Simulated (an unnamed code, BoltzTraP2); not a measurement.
# AgI: deformation potentials from strained cells

Wanted: volume and shear deformation potentials of AgI, with elastic constants from the same runs.

Method: DFT LDA, scalar-relativistic, plane waves, PAW, in the unnamed code.

## (1) The starting structure

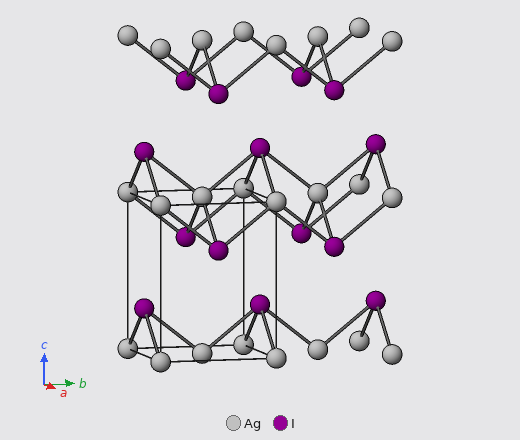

The starting structure, seen slightly off an axis (silver light grey, iodine purple). 1×2×2 cells are drawn. Some periodic images of atoms are drawn too.

## (2) The cell as tabulated

The cell keeps its given size, so that the results do not carry the functional's error in volume. The ions relax in it.

input.yaml reads:

```yaml
crystal:
  lattice:
    - [4.58, 0.0, 0.0]
    - [0.0, 4.58, 0.0]
    - [0.0, 0.0, 6.0]
  atoms:
    - { symbol: Ag, position: [0.0, 0.0, 0.0] }
    - { symbol: Ag, position: [0.5, 0.5, 0.0] }
    - { symbol: I, position: [0.5, 0.0, 0.3] }
    - { symbol: I, position: [0.0, 0.5, 0.7] }
kpoints:
  mp_grid: { grid: [6, 6, 6] }
hamiltonian:
  xc: lda
scf:
  occupations: { method: gaussian, width: 0.02 }
output:
  forces: true
  stress: true
  eigenvalues: true
  populations: true
  write_density: true
  write_potential: true
  elf: true
  volumetric_format: npy
relax:
  adjacent_minimum: "off"
  f_tol: 0.001
  max_steps: 60
```

Command:

```
> dft run input.yaml --threads 2 --pin off --max-ram 5120MiB --backend cpu --events-out ev --progress --plain --runs-dir out
```

Numbers of over 12 decimals in the logs are rounded to 6 here.

What it wrote:

```text
[...]
atoms:
    - { symbol: Ag, position: [0, 0, 1.1564823173178715e-18] }
    - { symbol: Ag, position: [0.5, 0.5, 1.1564823173178715e-18] }
    - { symbol: I, position: [0.5, 0, 0.279033] }
    - { symbol: I, position: [0, 0.5, 0.720967] }
--- Löwdin populations: 4 sites ---
  site symbol       q [e]
     0     Ag     18.5561
     1     Ag     18.5561
     2      I     17.2881
     3      I     17.2881
  spilling = 0.004329 (of n_electrons = 72.000000)
[key lines of the parts left out:]
SCF converged after 4 iterations
Free energy (F): -29628.527286 eV
Fermi energy:    8.172466 eV
P = ⅓ Tr σ = -1.8131 GPa (-18.131 kbar)
```

Run time: 28 s. Hardware: 2 threads of Arm Neoverse V2, shared host; peak memory 0.48 GiB; 55 s of CPU time.

Relaxation path:

```tsv
step	energy less that of the first step (eV)	largest force component (eV/Å)
1	0.0000	0.6786
2	-0.0589	0.4217
3	-0.0871	0.0596
4	-0.0877	0.0003
5	-0.0877	0.0003
```

The run keeps the 16 symmetry operations that it works with, so distortions that break them were not tested.

The atoms that moved most (Å):

```tsv
atom	dx	dy	dz	length
I4	0.000	0.000	0.126	0.126
I3	0.000	0.000	-0.126	0.126
```

The relaxed structure:

```xyz
4
Lattice="4.5800 0.0000 0.0000 0.0000 4.5800 0.0000 0.0000 0.0000 6.0000" Properties=species:S:1:pos:R:3 pbc="T T T"
Ag    0.0000    0.0000    0.0000
Ag    2.2900    2.2900    0.0000
I     2.2900    0.0000    1.6742
I     0.0000    2.2900    4.3258
```

This step gave:

```yaml
free_energy: -29628.5273 eV
pressure: -1.813 GPa
energy_per_atom: -7407.1318 eV
volume_per_atom: 31.46 Å³
vbm_k: 0, 0, 0
cbm_k: 0, 0, 0
gap_on_the_ground_state_mesh: 1.265 eV
direct_gap_on_the_ground_state_mesh: 1.265 eV
```

The relaxation ends 22 meV an atom lower, with a largest force component of 2.9e-4 eV/Å.

## (3) Effective masses

Central differences along 13 directions give the curvature at each extremum. Two step lengths are used, which the caption names.

input.yaml reads:

```yaml
crystal:
  lattice:
    - [4.58, 0.0, 0.0]
    - [0.0, 4.58, 0.0]
    - [0.0, 0.0, 6.0]
  atoms:
    - { symbol: Ag, position: [0.0, 0.0, 0.0] }
    - { symbol: Ag, position: [0.5, 0.5, 0.0] }
    - { symbol: I, position: [0.5, 0.0, 0.2790326551] }
    - { symbol: I, position: [0.0, 0.5, 0.7209673449] }
kpoints:
  mp_grid: { grid: [6, 6, 6] }
hamiltonian:
  xc: lda
scf:
  occupations: { method: gaussian, width: 0.01 }
  n_extra_bands: 10
output:
  eigenvalues: true
  eigenstates:
    kpoints:
      - [0.0, 0.0, 0.0]
      - [0.005831437, 0.0, 0.0]
      - [0.0, 0.005831437, 0.0]
      - [0.0, 0.0, 0.007639437]
      - [0.004123449, 0.004123449, 0.0]
      - [0.004123449, -0.004123449, 0.0]
      - [0.004123449, 0.0, 0.005401898]
      - [0.004123449, 0.0, -0.005401898]
      [... 98 more points cut here ...]
checkpoint:
  read: start.run
  write: ck
  compress: false
  write_wavefunctions: false
  write_every: 100000
```

What it wrote:

```text
[...]
Crystal: 4 atoms, lattice volume = 125.858 Å³
Basis set: ecut = 420 eV, 2469 PW (Γ)
Bands: 46, of which v1, the nominal top of the filled ones, is band 36 counted from 1 (35 counted from 0)
Symmetry: 16 space group operations
[...]
k-points: 40 of 216
[...]
--- Band table (eV; the first three rows and the last of 40) ---
  k-point 0: bands = [... 32 lower, 5.6102, 7.0630, 7.5401, 7.5401, 8.8046, 10.5815, 11.2020, 12.8744, ... 6 higher]
  k-point 1: bands = [... 32 lower, 5.6848, 6.8839, 7.4250, 7.4250, 9.2307, 10.6491, 11.2896, 13.0097, ... 6 higher]
  k-point 2: bands = [... 32 lower, 5.8703, 6.6604, 7.1633, 7.1633, 10.1120, 10.8300, 11.4098, 12.4520, ... 6 higher]
  k-point 39: bands = [... 32 lower, 5.1021, 5.1021, 5.7079, 5.7079, 12.2992, 12.2992, 12.6725, 12.6725, ... 6 higher]
[key lines of the parts left out:]
SCF converged after 3 iterations
Free energy (F): -29628.527286 eV
Fermi energy:    8.172382 eV
```

The job ended after 14 s (2 threads; peak memory 0.53 GiB; 28 s of CPU time).

Numbers from this step:

```
gap                             : 1.265 eV
least direct gap at the extrema : 1.265 eV
```

Principal masses from central differences at 0.008 and 0.03 1/Å; none where several bands meet, where no mass tensor could be fitted or where the gap at the point is too small for a parabola. Band extrema:

```tsv
band	point	k1	k2	k3	valleys in the zone	degeneracy	E - E_VBM (eV)	direct gap there (eV)	m1 (m_e)	m2 (m_e)	m3 (m_e)	DOS mass of one valley (m_e)	conductivity mass (m_e)	non-parabolicity (1/eV)
conduction	Γ	0	0	0	1	1	1.265	1.265	0.179	0.179	0.235	0.196	0.195	-
valence	Γ	0	0	0	1	2	0	1.265	-	-	-	-	-	-
```

The refined gap is 1.265 eV, within a few meV of the value on the ground-state mesh. Spin–orbit coupling is left out, and with these heavy atoms it can move the edges and change the masses.

## (4) Strained cell: uniform, +0.5 %

Uniform scaling of the cell gives the volume potentials and the stiffness against it.

The cell differs from the one that the last finished run ended in (a 4.580 → 4.603 Å, b 4.580 → 4.603 Å, c 6.000 → 6.030 Å).

input.yaml reads:

```yaml
crystal:
  lattice:
    - [4.6029, 0.0, 0.0]
    - [0.0, 4.6029, 0.0]
    - [0.0, 0.0, 6.03]
  atoms:
    - { symbol: Ag, position: [0.0, 0.0, 0.0] }
    - { symbol: Ag, position: [0.5, 0.5, 0.0] }
    - { symbol: I, position: [0.5, 0.0, 0.2790326551] }
    - { symbol: I, position: [0.0, 0.5, 0.7209673449] }
kpoints:
  mp_grid: { grid: [6, 6, 4] }
hamiltonian:
  xc: lda
scf:
  occupations: { method: gaussian, width: 0.01 }
  n_extra_bands: 8
output:
  forces: true
  stress: true
  eigenvalues: true
  eigenstates: { kpoints: [[0.0, 0.0, 0.0], [0.0, 0.0, 0.0]] }
  write_potential: true
  volumetric_format: npy
relax:
  adjacent_minimum: "off"
  f_tol: 0.002
  max_steps: 30
```

What it wrote:

```text
[...]
Crystal: 4 atoms, lattice volume = 127.756 Å³
Basis set: ecut = 420 eV, 2485 PW (Γ)
Bands: 44, of which v1, the nominal top of the filled ones, is band 36 counted from 1 (35 counted from 0)
Symmetry: 16 space group operations
[...]
k-points: 30 of 144
[...]
k-point 29: bands = [... 32 lower, 4.9562, 4.9562, 5.4813, 5.4813, 12.0815, 12.0815, 12.4517, 12.4517, ... 4 higher]
--- Relaxed structure (5 steps of the walk, 5 accepted, 0 SCFs on fresh bases) ---
  F+E_penalty+E_count = -29628.50518409 eV   max|allowed force component| = 5.271e-4 eV/Å
  atoms:
    - { symbol: Ag, position: [0, 0, 0.0] }
    - { symbol: Ag, position: [0.5, 0.5, 0.0] }
    - { symbol: I, position: [0.5, 0, 0.275552] }
    - { symbol: I, position: [0, 0.5, 0.724448] }
[key lines of the parts left out:]
SCF converged after 4 iterations
Free energy (F): -29628.505184 eV
Fermi energy:    7.965313 eV
P = ⅓ Tr σ = -1.9116 GPa (-19.116 kbar)
```

Run time: 20 s. Hardware: 2 threads; peak memory 0.44 GiB.

Step by step:

```tsv
step	energy less that of the first step (eV)	largest force component (eV/Å)
1	0.0000	0.1172
2	-0.0009	0.0955
3	-0.0025	0.0023
4	-0.0025	0.0023
5	-0.0025	0.0005
```

Forces are held to the 16 operations that the run works with; a distortion that breaks them can't arise in this run.

The atoms that moved most (Å):

```tsv
atom	dx	dy	dz	length
I3	0.000	0.000	-0.021	0.021
I4	0.000	0.000	0.021	0.021
```

Final coordinates:

```
Ag I
1.0
     4.60290    0.00000    0.00000
     0.00000    4.60290    0.00000
     0.00000    0.00000    6.03000
Ag I
2 2
Direct
  0.00000 0.00000 0.00000
  0.50000 0.50000 0.00000
  0.50000 0.00000 0.27555
  0.00000 0.50000 0.72445
```

From the run's Fermi level; bands 1 to 36 are filled. Levels at the listed points:

```tsv
k1	k2	k3	band 34 (eV)	band 35 (eV)	band 36 (eV)	band 37 (eV)	band 38 (eV)	band 39 (eV)
0	0	0	-1.058	-0.6501	-0.6501	0.65	2.365	2.989
0	0	0	-1.058	-0.6501	-0.6501	0.65	2.365	2.989
```

The pressure is -1.91 GPa.

## (5) Strained cell: uniform, -0.5 %

The same strain reversed: the difference of the two runs gives the linear term.

The cell differs from the one that the last finished run ended in (a 4.603 → 4.557 Å, b 4.603 → 4.557 Å, c 6.030 → 5.970 Å).

Changes to input.yaml since step 4:

```diff
@@ -2,5 +2,5 @@
   lattice:
-    - [4.6029, 0.0, 0.0]
-    - [0.0, 4.6029, 0.0]
-    - [0.0, 0.0, 6.03]
+    - [4.5571, 0.0, 0.0]
+    - [0.0, 4.5571, 0.0]
+    - [0.0, 0.0, 5.97]
   atoms:
```

What it wrote:

```text
[...]
Crystal: 4 atoms, lattice volume = 123.980 Å³
Basis set: ecut = 420 eV, 2435 PW (Γ)
Bands: 44, of which v1, the nominal top of the filled ones, is band 36 counted from 1 (35 counted from 0)
Symmetry: 16 space group operations
[...]
k-points: 30 of 144
[...]
k-point 29: bands = [... 32 lower, 5.2521, 5.2521, 5.9390, 5.9390, 12.5253, 12.5253, 12.8992, 12.8992, ... 4 higher]
--- Relaxed structure (5 steps of the walk, 5 accepted, 0 SCFs on fresh bases) ---
  F+E_penalty+E_count = -29628.54779681 eV   max|allowed force component| = 3.226e-4 eV/Å
  atoms:
    - { symbol: Ag, position: [0, 0, 0.0] }
    - { symbol: Ag, position: [0.5, 0.5, 0.0] }
    - { symbol: I, position: [0.5, 0, 0.282423] }
    - { symbol: I, position: [0, 0.5, 0.717577] }
[key lines of the parts left out:]
SCF converged after 4 iterations
Free energy (F): -29628.547797 eV
Fermi energy:    8.385394 eV
P = ⅓ Tr σ = -1.6857 GPa (-16.857 kbar)
```

Run time: 18 s. Hardware: 2 threads; peak memory 0.43 GiB.

Step by step:

```tsv
step	energy less that of the first step (eV)	largest force component (eV/Å)
1	0.0000	0.1237
2	-0.0003	0.1149
3	-0.0025	0.0029
4	-0.0025	0.0029
5	-0.0025	0.0003
```

Forces are held to the 16 operations that the run works with; a distortion that breaks them can't arise in this run.

The atoms that moved most (Å):

```tsv
atom	dx	dy	dz	length
I3	0.000	0.000	0.020	0.020
I4	0.000	0.000	-0.020	0.020
```

Final coordinates:

```xyz
4
Lattice="4.5571 0.0000 0.0000 0.0000 4.5571 0.0000 0.0000 0.0000 5.9700" Properties=species:S:1:pos:R:3 pbc="T T T"
Ag    0.0000    0.0000    0.0000
Ag    2.2786    2.2786    0.0000
I     2.2786    0.0000    1.6861
I     0.0000    2.2786    4.2839
```

From the run's Fermi level; bands 1 to 36 are filled. Levels at the listed points:

```tsv
k1	k2	k3	band 34 (eV)	band 35 (eV)	band 36 (eV)	band 37 (eV)	band 38 (eV)	band 39 (eV)
0	0	0	-1.163	-0.6147	-0.6147	0.6147	2.45	3.071
0	0	0	-1.163	-0.6147	-0.6147	0.6147	2.45	3.071
```

The pressure is -1.69 GPa.

## (6) Strained cell: along x, +0.5 %

A stretch along x gives the potentials and stresses for that axis.

The cell differs from the one that the last finished run ended in (a 4.557 → 4.603 Å, b 4.557 → 4.580 Å, c 5.970 → 6.000 Å).

Changes to input.yaml since step 5:

```diff
@@ -2,5 +2,5 @@
   lattice:
-    - [4.5571, 0.0, 0.0]
-    - [0.0, 4.5571, 0.0]
-    - [0.0, 0.0, 5.97]
+    - [4.6029, 0.0, 0.0]
+    - [0.0, 4.58, 0.0]
+    - [0.0, 0.0, 6.0]
   atoms:
```

What it wrote:

```text
[...]
Crystal: 4 atoms, lattice volume = 126.488 Å³
Basis set: ecut = 420 eV, 2485 PW (Γ)
Bands: 44, of which v1, the nominal top of the filled ones, is band 36 counted from 1 (35 counted from 0)
Symmetry: 8 space group operations
[...]
k-points: 48 of 144
[...]
k-point 47: bands = [... 32 lower, 5.0559, 5.0559, 5.6281, 5.6281, 12.2283, 12.2283, 12.6078, 12.6078, ... 4 higher]
--- Relaxed structure (5 steps of the walk, 5 accepted, 0 SCFs on fresh bases) ---
  F+E_penalty+E_count = -29628.51805364 eV   max|allowed force component| = 1.556e-4 eV/Å
  atoms:
    - { symbol: Ag, position: [0.0, 0.0, 0.00100603] }
    - { symbol: Ag, position: [0.5, 0.5, -0.00100603] }
    - { symbol: I, position: [0.5, 0.0, 0.277933] }
    - { symbol: I, position: [0.0, 0.5, 0.722067] }
[key lines of the parts left out:]
SCF converged after 4 iterations
Free energy (F): -29628.518054 eV
Fermi energy:    8.104098 eV
P = ⅓ Tr σ = -1.8554 GPa (-18.554 kbar)
```

Wall time 32 s (2 threads); peak memory 0.49 GiB.

Relaxation path:

```tsv
step	energy less that of the first step (eV)	largest force component (eV/Å)
1	0.0000	0.0378
2	-0.0001	0.0326
3	-0.0003	0.0052
4	-0.0003	0.0033
5	-0.0003	0.0002
```

The run keeps the 8 symmetry operations that it works with, so distortions that break them were not tested.

Final coordinates:

```xyz
4
Lattice="4.6029 0.0000 0.0000 0.0000 4.5800 0.0000 0.0000 0.0000 6.0000" Properties=species:S:1:pos:R:3 pbc="T T T"
Ag    0.0000    0.0000    0.0060
Ag    2.3014    2.2900   -0.0060
I     2.3014    0.0000    1.6676
I     0.0000    2.2900    4.3324
```

From the run's Fermi level; bands 1 to 36 are filled. Levels at the listed points:

```tsv
k1	k2	k3	band 34 (eV)	band 35 (eV)	band 36 (eV)	band 37 (eV)	band 38 (eV)	band 39 (eV)
0	0	0	-1.09	-0.6438	-0.6367	0.6367	2.378	3.013
0	0	0	-1.09	-0.6438	-0.6367	0.6367	2.378	3.013
```

From the first step to the last the energy fell by 0.000 eV, and the largest move was 0.007 Å (I4 and 1 other atom alike).

## (7) Strained cell: along x, -0.5 %

The opposite sign, so that central differences cancel the even orders.

The cell differs from the one that the last finished run ended in (a 4.603 → 4.557 Å).

Changes to input.yaml since step 6:

```diff
@@ -2,3 +2,3 @@
   lattice:
-    - [4.6029, 0.0, 0.0]
+    - [4.5571, 0.0, 0.0]
     - [0.0, 4.58, 0.0]
```

What it wrote:

```text
[...]
Crystal: 4 atoms, lattice volume = 125.229 Å³
Basis set: ecut = 420 eV, 2457 PW (Γ)
Bands: 44, of which v1, the nominal top of the filled ones, is band 36 counted from 1 (35 counted from 0)
Symmetry: 8 space group operations
[...]
k-points: 48 of 144
[...]
--- Relaxed structure (5 steps of the walk, 5 accepted, 0 SCFs on fresh bases) ---
  F+E_penalty+E_count = -29628.53593586 eV   max|allowed force component| = 2.081e-4 eV/Å
  atoms:
    - { symbol: Ag, position: [0, 0.0, -0.00102942] }
    - { symbol: Ag, position: [0.500000, 0.500000, 0.00102942] }
    - { symbol: I, position: [0.500000, 0.0, 0.280104] }
    - { symbol: I, position: [0, 0.500000, 0.719896] }
[key lines of the parts left out:]
SCF converged after 5 iterations
Free energy (F): -29628.535936 eV
Fermi energy:    8.244944 eV
P = ⅓ Tr σ = -1.7657 GPa (-17.657 kbar)
```

Elapsed: 33 s, on 2 threads; peak memory 0.49 GiB; 64 s of CPU time.

Step by step:

```tsv
step	energy less that of the first step (eV)	largest force component (eV/Å)
1	0.0000	0.0386
2	-0.0001	0.0340
3	-0.0003	0.0054
4	-0.0003	0.0031
5	-0.0003	0.0002
```

Forces are held to the 8 operations that the run works with; a distortion that breaks them can't arise in this run.

The relaxed structure:

```
Ag I
1.0
     4.55710    0.00000    0.00000
     0.00000    4.58000    0.00000
     0.00000    0.00000    6.00000
Ag I
2 2
Cartesian
  0.0000 0.0000 -0.0062
  2.2785 2.2900 0.0062
  2.2785 0.0000 1.6806
  0.0000 2.2900 4.3194
```

From the run's Fermi level; bands 1 to 36 are filled. Levels at the listed points:

```tsv
k1	k2	k3	band 34 (eV)	band 35 (eV)	band 36 (eV)	band 37 (eV)	band 38 (eV)	band 39 (eV)
0	0	0	-1.132	-0.6313	-0.6243	0.6243	2.433	3.047
0	0	0	-1.132	-0.6313	-0.6243	0.6243	2.433	3.047
```

(Part 1 of 2 ends here.)

[Launcher and loader lines and one remark on files are left out of these logs.]

[Logs are printed without paths, hosts, clocks, repeated set-up lines and the standing remarks that a program may print on its own settings, such as how far it seeks lower states.]

[Hosts, paths, dates, database ids (printed as entryN), source tags and the programs' standing remarks are cut or masked in the printed files.]
